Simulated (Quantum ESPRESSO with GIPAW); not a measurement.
# CuI (Marshite): how strain moves the 63Cu line

The database entry behind the starting cell differs from later determinations by our own check (about 0.15 % long (mineral sample)), so it need not match the best structure at ambient conditions.

GIPAW runs (PBEsol, plane-wave PAW from pslibrary 1.0.0 recipes, cutoffs 55 and 330 Ry, one 12×12×12 mesh for all shielding runs; Quantum ESPRESSO with GIPAW, a patched development version; no spin-orbit coupling, no macroscopic shape term) on CuI (Marshite), space group F-43m before straining. The cell below is strained along the z axis of the cell given, with the other two held, and the atoms were let relax in pw.x at each strain but kept their fractional coordinates.

```
I Cu
1.0
     0.00000    3.03150    3.03150
     3.03150    0.00000    3.03150
     3.03150    3.03150    0.00000
I Cu
1 1
Cartesian
  0.0000 0.0000 0.0000
  1.5157 1.5157 1.5157
```

The cell is an entry of the Crystallography Open Database; it need not be the form that is stable at ambient conditions.

The bonds are those of Cu (atom 2; CuI4). One row is withheld.

```tsv
strain (%)	mean bond (Å)	σ_iso I (ppm)	σ_iso Cu (ppm)	span Cu (ppm)
-2	2.6080	4393.00	313.65	19.1
-1.5	2.6123	4391.18	323.88	14.3
-1	2.6166	4389.28	334.29	9.4
0	2.6254	4385.00	355.55	0.0
+0.5	2.6297	4382.71	366.36	4.6
+1	2.6341	?	?	?
+2	2.6430	4375.08	399.61	18.1
```

**Task.** Fit σ_iso of Cu against strain, judge whether a straight line is enough, and predict the withheld row at +1 %.

1. With n = 6: Σx = -2.000, Σy = 2093.34, Σx² = 11.5000, Σxy = -465.010.

2. Slope b = (nΣxy − ΣxΣy)/(nΣx² − (Σx)²) = 21.49 ppm per %, intercept a = (Σy − bΣx)/n = 356.05 ppm.

3. Residuals (run less line), in the order of the table: +0.57, +0.06, -0.28, -0.50, -0.44, +0.58 ppm. They bend in one sense; the largest is 0.7 % of the range of σ, so a line serves for most purposes and a parabola takes up the rest: σ = 355.53 + 21.497 x + 0.272 x², with residuals of 0.02 ppm or less.

4. At +1 % (inside the fitted range) the line gives 377.54 ppm and the parabola 377.30 ppm.

5. The run gives:

```tsv
strain (%)	mean bond (Å)	σ_iso I (ppm)	σ_iso Cu (ppm)	span Cu (ppm)
+1	2.6341	4380.27	377.32	9.2
```

Prediction less run: the line misses by +0.22 ppm, the parabola by -0.02 ppm. By the parabola, a strain of +1 % changes σ of Cu by +21.77 ppm and one of −1 % by -21.23 ppm; the mean slope is +21.49 ppm per %, or 25 ppm for 0.01 Å of mean bond length. The shift moves the opposite way, scaled by the slope of a reference line. Over the table σ of I goes from 4393.00 to 4375.08 ppm. Zero strain is the database's lattice, not this functional's rest cell, and neither cutoff nor mesh was tested for the slopes. The omitted shape term, common to all sites, changes with strain too. This build of gipaw.x prints that it is not audited and that its numbers are no references by themselves. 63Cu is quadrupolar, so a real line also moves with the field gradient, which is not computed here.

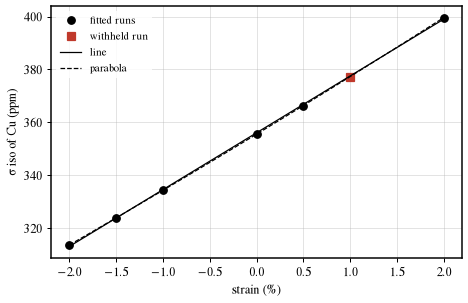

σ_iso of Cu against strain.

Wall times in the study that this comes from, which may hold more runs than are used here (PBEsol, CuI, 2 atoms, k-mesh 12×12×12, cutoff 55 Ry), all on 4 MPI ranks of Arm Neoverse V1, shared host:

| program | run | runs | wall time |
| --- | --- | --- | --- |
| Quantum ESPRESSO's pw.x | SCF | 7 | 22 to 48 s each |
| Quantum ESPRESSO's gipaw.x | NMR shieldings | 7 | 3.5 to 8.1 min each |

Each time is that of one step. Some steps read the files of earlier runs, which need not all be listed here.

[Banner, clock, file and message-heading lines were taken out of the pw.x and gipaw.x logs.]

[Logs are printed without paths, hosts, clocks, repeated set-up lines and the standing remarks that a program may print on its own settings, such as how far it seeks lower states.]

[Hosts, paths, dates, database ids (printed as entryN), source tags and the programs' standing remarks are cut or masked in the printed files.]

[This study's Quantum ESPRESSO runs used a patched development version (8.0dev).]
